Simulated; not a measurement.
# V₃Se₄: which moments are parallel?

V₃Se₄ (space group C2/m, No. 12). Collinear spins, PBEsol+U. Arrows show the moments; their direction in space is only a way to draw them. Other atoms are drawn small. Thin lines mark a cell that repeats in the calculation.

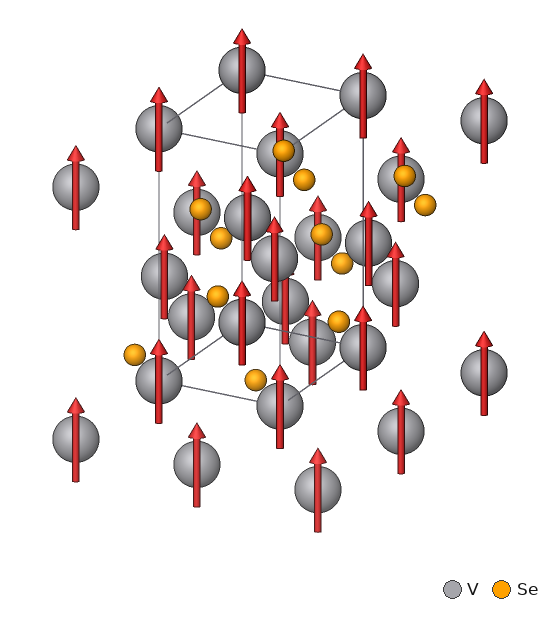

The V atoms carry 2.01 to 2.18 μB each, as the program attributes them to the atoms. Weaker moments, up to 0.12 μB on Se, have no arrow. All V moments point the same way: the order is ferromagnetic. Whether this order is the lowest in energy takes runs of other orders to tell.

Cost of the run (SCF, PBEsol+U, spin-polarised, V3Se4, 7 atoms, k-mesh 10×10×6, cutoff 420 eV): 97 s of wall time on 4 threads of Arm Neoverse V2, shared host.
